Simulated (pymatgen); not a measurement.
# Sr₂FeClO₃ seen with X-rays and with neutrons

Sr₂FeClO₃, tetragonal, space group P4/nmm (No. 129); a = 3.924 Å and c = 14.298 Å. Both patterns were computed from this one structure by kinematic theory, for Mo Kα₁ radiation (0.7093 Å) and neutrons of 1.5402 Å (nuclear scattering alone). The axis Q = 4π sin θ/λ doesn’t depend on the wavelength, so lines of the same planes stand at the same place.

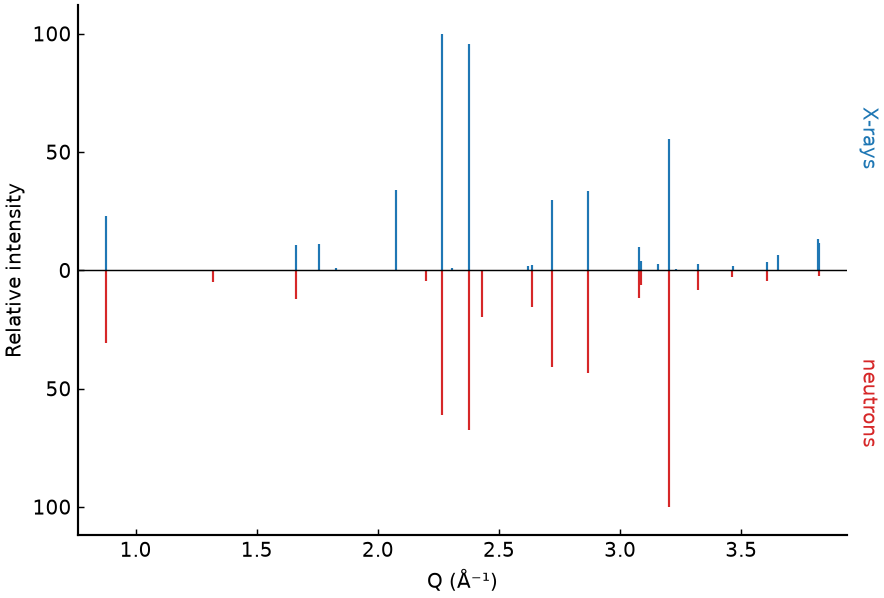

In the range that both cover, (110) (d = 2.775 Å) is the strongest line with X-rays and (200) (d = 1.962 Å) with neutrons. (200) goes from 55 % with X-rays to 100 % with neutrons. (110) goes from 100 % with X-rays to 61 % with neutrons. X-rays scatter from electrons, so Sr with 38 of them outweighs O with 8, and the atoms' scattering falls off towards high Q. Neutrons scatter from nuclei, without such a fall-off, and with scattering lengths that have nothing to do with the number of electrons: 7.0 fm for Sr, 9.4 fm for Fe, 9.6 fm for Cl and 5.8 fm for O. The X-ray pattern was computed with B factors of 0.8 to 1.3 Å², the neutron pattern with B factors of 1.0 to 1.5 Å². Both patterns are scaled to their strongest line in the range shown, and some weak lines are left out.

Run times and hardware (pymatgen, Sr2FeClO3), all on 1 thread of Arm Neoverse V1, shared host:

| run | wall time |
| --- | --- |
| X-ray powder pattern | 1.4 s |
| neutron powder pattern | 1.5 s |
